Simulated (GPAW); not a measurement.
# Al: how losses change with momentum transfer

Aluminum (Al), cubic, space group Fm3̄m (No. 225), a = 4.050 Å. GPAW computed the loss function with PBE in the random-phase approximation, with local fields, on 20 × 20 × 20 k-points and with Lorentzian lines of 0.40 eV full width. Each curve belongs to one momentum that the fast electron hands over, and is widened by a Gaussian of 0.8 eV, much as a spectrometer would do.

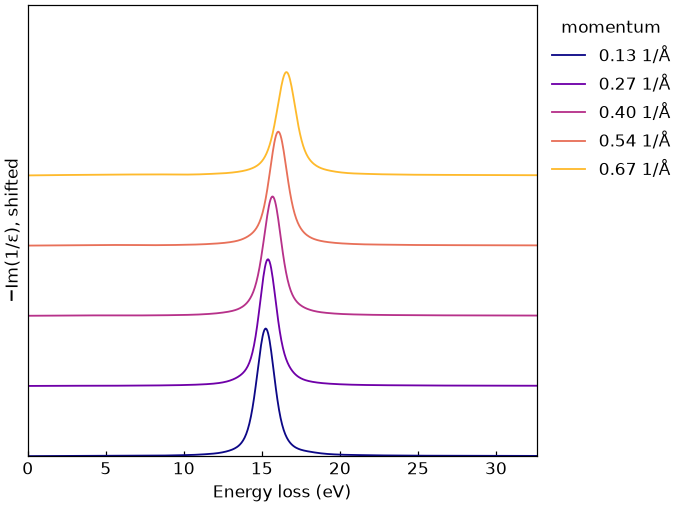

```
momentum (1/Å)  highest point (eV)  its height
          0.13                15.2       12.78
          0.27                15.4       12.69
          0.40                15.7       11.95
          0.54                16.1       11.41
          0.67                16.6       10.34
```

The highest point moves up with momentum, from 15.2 to 16.6 eV. Its height falls with each step. The momentum points along a body diagonal of the cube.

The run also holds curves at 0.81 and 0.94 1/Å, not shown here.

Wall times in the study that this comes from, which may hold more runs than are used here (GPAW, PBE, Al, 1 atom, cutoff 500 eV), all on 1 thread of Arm Neoverse V1, shared host:

| run | k-mesh | local-field cutoff | wall time |
| --- | --- | --- | --- |
| SCF | 11×11×11 | – | 3.3 s |
| states at fixed density | 20×20×20 | – | 40 s |
| loss spectrum | 20×20×20 | 60 eV | 74 s |

Each time is that of one step. Some steps read the files of earlier runs, which need not all be listed here.
